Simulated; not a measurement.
## Single-point calculation of TiSi$_{2}$

- system: TiSi$_{2}$ (Cmcm, 6 atoms in the cell)
- method: DFT r2SCAN, scalar-relativistic, plane waves, PAW, no spin polarisation

The structure derives from a Materials Project entry. It belongs to a series of runs on one base structure; here: the database's cell and atoms. Figures and captions count atoms from 1; the log counts them from 0 in places.

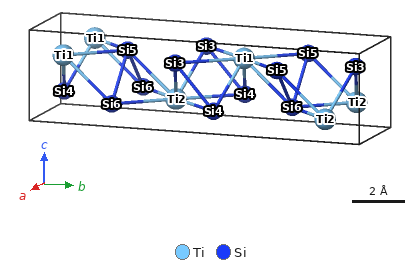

Figure 1. The input geometry (ball-and-stick view of the cell 2 times as large as that of the calculation, set on its symmetry axes, seen slightly off an axis; atoms are numbered from 1 in the order of the input). An atom can appear more than once, as a periodic image. Near neighbours in the periodic cell (some may lie outside the picture): Ti has 10 Si at 2.58 to 2.81 Å; Si has 2 Si at 2.38 Å and 6 Ti at 2.58 to 2.81 Å; Si has 4 Si at 2.51 Å and 4 Ti at 2.66 to 2.67 Å.

**Results in brief**

```csv
quantity,value
outcome,converged
space group (tolerance 0.01 Å),Cmcm (63)
electrons treated,40
free energy,−7568.3265 eV
Fermi energy,13.015 eV
gap on the k-point mesh,none (metallic)
pressure,−0.16 GPa
largest force (length of the vector),0.017 eV/Å
hardware,"1 thread of Intel Xeon @ 2.50GHz (Skylake/Cascade Lake), 189 GiB of memory available, shared host"
wall time,1.8 min
peak memory,1 GiB
```

**The input**
```yaml
crystal:
  lattice:
    - [1.765105025, -6.759281535, 0.0]
    - [1.765105025, 6.759281535, 0.0]
    - [0.0, 0.0, 3.56517397]
  atoms:
    - { symbol: Ti, position: [0.89688192, 0.10311808, 0.75] }
    - { symbol: Ti, position: [0.10311808, 0.89688192, 0.25] }
    - { symbol: Si, position: [0.55825145, 0.44174855, 0.75] }
    - { symbol: Si, position: [0.44174855, 0.55825145, 0.25] }
    - { symbol: Si, position: [0.24968518, 0.75031482, 0.75] }
    - { symbol: Si, position: [0.75031482, 0.24968518, 0.25] }
basis:
  ecutwfc: 500
kpoints:
  mp_grid: { grid: [10, 10, 10] }
hamiltonian:
  xc: r2scan
scf:
  occupations: { method: gaussian, width: 0.1 }
output:
  forces: true
  stress: true
  eigenvalues: true
  populations: true
```

Launch command:
```bash
dft run input.yaml --threads 1 --pin off --max-ram 2560MiB --backend cpu --events-out ev --progress --plain --runs-dir out
```

**The program's output**
```
Engine: dft, x86_64-unknown-linux-gnu
Pseudopotentials: kind: paw
Pseudopotential: Ti, paw, valence charge 12, recommended cutoff 500 eV (meta_gga), Ti.paw
Pseudopotential: Si, paw, valence charge 4, recommended cutoff 500 eV (meta_gga), Si.paw
Functional definition: r2SCAN
  parameter k0 = 0.174
  parameter k1 = 0.065
  parameter a1 = 4.9479
  exchange = r2scan_x(k0 = k0, k1 = k1, a1 = a1)
  correlation = r2scan_c
Crystal: 6 atoms, lattice volume = 85.071 Å³
Basis set: ecut = 500 eV, 2175 PW (Γ), exchange–correlation on 216×216×108 points (64 copies of the dense FFT grid, shifted against one another)
Bands: 26, of which v1, the nominal top of the filled ones, is band 20 counted from 1 (19 counted from 0)
Symmetry: 8 space group operations
Space group: Cmcm (ITA 63), of the structure as read, at distance tolerance 4.4e-5 Å
k-points: 186 of 1000
Non-local potential: Ti, projectors of the file, l = 0: 3, l = 1: 2, l = 2: 3, l = 3: 1
Non-local potential: Si, projectors of the file, l = 0: 2, l = 1: 2, l = 2: 2
PAW form: soft (Blöchl's): semilocal exchange-correlation on the pseudo side does not see the compensation charge
PAW frozen core: Ti, regenerated for the run's functional (the file was generated under x = pbe(κ = 0.804, μ = 0.2195149727645171), c = pbe(β = 0.06672455060314922))
PAW frozen core: Si, regenerated for the run's functional (the file was generated under x = pbe(κ = 0.804, μ = 0.2195149727645171), c = pbe(β = 0.06672455060314922))
PAW one-centre angular grid: Ti, 590 points (default); XC on 160 Gauss nodes
PAW one-centre angular grid: Si, 302 points (default); XC on 160 Gauss nodes
Initial density: superposition of atomic densities (neutral atoms: chi_scale 0, normalization atom), corrected by the library's trained network
Initial wavefunctions: pseudopotential atomic-orbital guess
Functional: x = r2scan, c = r2scan; τ floored in thin density (d = 2e-4 eV/Å³)
SCF iter   1: F=—  HF=-7568.188371 eV  |F-HF|=—  |Δ(HF+E_count)|=         —  Δρ=8.77e-3  dr2=4.60e-2  dr2_τ=5.61e-2  ethr=1.77e-3  ⟨swp⟩=6.0  Hψ=24255  notcnv=0
preconditioner: auto → Kerker (q_TF=auto, 2.406 Å⁻¹)  [metal: Δε(μ)=0.011 eV  Ē_g=6.954 eV  σ=0.100 eV  W_gap=0.06  n_scr=18 (ndim 8)  ℏωp=19.7 eV  f_vac=0.000  D(μ)=1.32/eV (n_scr^D=2)]
SCF iter   2: F=—  HF=-7568.324943 eV  |F-HF|=—  |Δ(HF+E_count)|=   1.37e-1  Δρ=4.33e-3  dr2=1.38e-2  dr2_τ=8.03e-4  ethr=1.15e-4  ⟨swp⟩=2.0  Hψ=10820  notcnv=0  defer=262
SCF iter   3: F=—  HF=-7568.326115 eV  |F-HF|=—  |Δ(HF+E_count)|=   1.17e-3  Δρ=2.50e-3  dr2=4.38e-3  dr2_τ=7.21e-5  ethr=3.46e-5  ⟨swp⟩=1.0  Hψ=4581  notcnv=0  defer=262
SCF iter   4: F=—  HF=-7568.326565 eV  |F-HF|=—  |Δ(HF+E_count)|=   4.50e-4  Δρ=2.44e-4  dr2=4.19e-5  dr2_τ=1.42e-6  ethr=1.09e-5  ⟨swp⟩=2.1  Hψ=6790  notcnv=0  defer=262
SCF iter   5: F=—  HF=-7568.326544 eV  |F-HF|=—  |Δ(HF+E_count)|=   2.08e-5  Δρ=5.22e-5  dr2=2.62e-6  dr2_τ=8.48e-8  ethr=1.05e-7  ⟨swp⟩=2.5  Hψ=7782  notcnv=0  defer=262
SCF iter   6: F=—  HF=-7568.326545 eV  |F-HF|=—  |Δ(HF+E_count)|=   6.88e-7  Δρ=1.21e-5  dr2=1.42e-7  dr2_τ=4.07e-9  ethr=6.54e-9  ⟨swp⟩=2.0  Hψ=6684  notcnv=0  defer=262
SCF iter   7: F=-7568.326545 eV  HF=-7568.326545 eV  |F-HF|=1.22e-9  |Δ(HF+E_count)|=   6.64e-8  Δρ=3.08e-6  dr2=7.52e-9  dr2_τ=4.50e-10  ethr=2.50e-10  ⟨swp⟩=8.8  Hψ=20585  notcnv=0
SCF 1 converged in 7 iterations: F = -7568.326545 eV  dr2 = 7.52e-9
  greatest PAW one-centre occupation: 1.001 electrons in one spin orbital (limit 2), on the Ti atom at site 1 (counted from 0), in its partial waves of l = 1
```

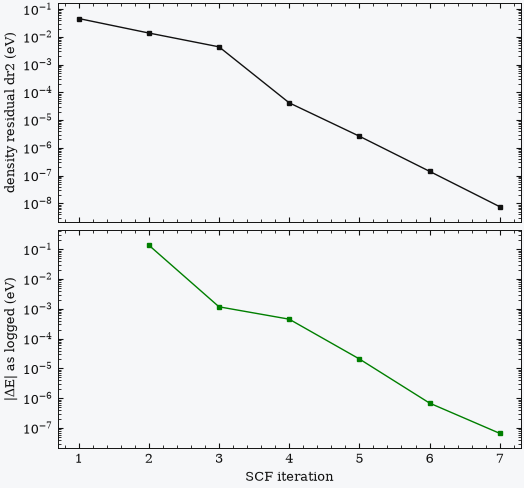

Figure 2. Convergence of the self-consistent field: density residual dr2 and size of the energy change against the SCF iteration. The residual falls at every step.

```
SCF converged after 7 iterations
Free energy (F): -7568.326545 eV
Harris-Foulkes:  -7568.326545 eV  (|F-HF|=1.22e-9)
Internal energy: -7568.320013 eV  (E = F + TS)
E sigma→0 (E₀):  -7568.323279 eV
Entropy (-TS):   -0.006532 eV (-1.089 meV/atom)
Fermi energy:    13.014636 eV
--- Per-component energies (eV) ---
  E_band       = -255.151040
  E_kinetic    = 721.297075
  E_local      = -2061.029753  (includes V_loc(G=0)·N_el)
  E_nonlocal   = 113.396091
  E_hartree    = 896.356606
  E_xc         = -399.316459
  E_vxc        = -476.368131  (∫ρ·V_xc dr)
  E_paw        = -4192.393197  (= ΣΔE_a)
  E_vpaw       = -372.057941  (= ΣTr[D̂ρ^β])
  E_aug_tail   = 0.000216  (compensation charges beyond the density's cutoff)
  E_vtau       = 26.899047  (kinetic-family band-sum trace: ∫τ·v_τ [+ j·A + Jᵃ·Aᵃ] dr)
  E_ewald      = -2645.817945
  E_core_change = -0.812646  (= ΣΔE_core)
  E_smearing   = -0.006532  (= −TS)
  E_closure    = -0.000000  (closes the sum)
  Σ components = -7568.326545   (vs F -7568.326545, Δ=0.00e0)
--- Forces (eV/Å), atoms counted from 1 ---
  atom   1  Ti     0.00000000     0.01710098     0.00000000
  atom   2  Ti     0.00000000    -0.01710098     0.00000000
  atom   3  Si     0.00000000    -0.00604126     0.00000000
  atom   4  Si     0.00000000     0.00604126     0.00000000
  atom   5  Si     0.00000000    -0.01564810     0.00000000
  atom   6  Si     0.00000000     0.01564810     0.00000000
  max |Σ_I F_I| component: 0.00e0 eV/Å
--- Stress (GPa, compression-positive) ---
       -0.220015       0.000000       0.000000
        0.000000      -0.177254       0.000000
        0.000000       0.000000      -0.093968
  P = ⅓ Tr σ = -0.1637 GPa (-1.637 kbar)
--- Band table (eV; the first three rows and the last of 186) ---
  k-point 0: bands = ["-46.2149", "-46.2051", "-21.5201", "-21.4701", "-21.4662", "-21.4561", "-21.4387", "-21.4276", "-0.8428", "1.5084", "3.9420", "9.5102", "9.6904", "9.8690", "10.2008", "10.3419", "10.7290", "10.7954", "10.8263", "13.4882", "13.8696", "13.9167", "13.9724", "14.4036", "14.5714", "15.2131"]
  k-point 1: bands = ["-46.2143", "-46.2050", "-21.5183", "-21.4741", "-21.4692", "-21.4558", "-21.4446", "-21.4270", "-0.7172", "1.6143", "4.0563", "8.1896", "9.2021", "9.9400", "10.3067", "10.7205", "10.8023", "10.8214", "11.1964", "13.2276", "13.5697", "13.7906", "14.2978", "14.8244", "14.9294", "15.2629"]
  k-point 2: bands = ["-46.2126", "-46.2047", "-21.5151", "-21.4926", "-21.4666", "-21.4583", "-21.4553", "-21.4281", "-0.3433", "1.9311", "4.3589", "6.6615", "7.8916", "10.0032", "10.1324", "10.6860", "10.9473", "11.0034", "12.1085", "12.7645", "13.3037", "13.4925", "14.6770", "14.8017", "15.2523", "15.3430"]
  k-point 185: bands = ["-46.2061", "-46.2061", "-21.5365", "-21.5365", "-21.4568", "-21.4568", "-21.4495", "-21.4495", "2.5865", "2.5865", "3.1828", "3.1828", "9.1872", "9.1872", "9.4272", "9.4272", "10.8075", "10.8075", "12.0682", "12.0682", "13.5923", "13.5923", "14.8956", "14.8956", "15.6571", "15.6571"]
--- Löwdin populations: 6 sites ---
  site symbol       q [e]
     0     Ti     11.5876
     1     Ti     11.5876
     2     Si      4.1463
     3     Si      4.1463
     4     Si      4.0486
     5     Si      4.0486
  spilling = 0.010876 (of n_electrons = 40.000000)
```

**File populations.tsv**
```
# site	symbol	l	j	q
# orbitals = lowdin
# n_electrons = 40.000000
# spilling = 0.010876
0	Ti	0_3S	-	1.886520
0	Ti	0_4S	-	0.472992
0	Ti	1_3P	-	5.986466
0	Ti	2_3D	-	3.241642
1	Ti	0_3S	-	1.886520
1	Ti	0_4S	-	0.472992
1	Ti	1_3P	-	5.986466
1	Ti	2_3D	-	3.241642
2	Si	0_3S	-	1.236534
2	Si	1_3P	-	2.909748
3	Si	0_3S	-	1.236534
3	Si	1_3P	-	2.909748
4	Si	0_3S	-	1.211757
4	Si	1_3P	-	2.836830
5	Si	0_3S	-	1.211757
5	Si	1_3P	-	2.836830
```

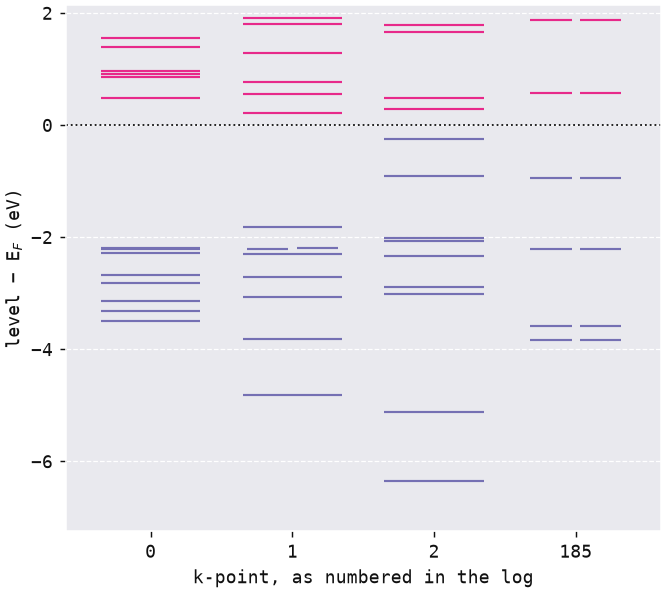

Figure 3. Kohn–Sham levels near the Fermi level (dotted) at the few k-points that the log prints; levels within 0.02 eV of each other stand side by side. The system is metallic on the full mesh.
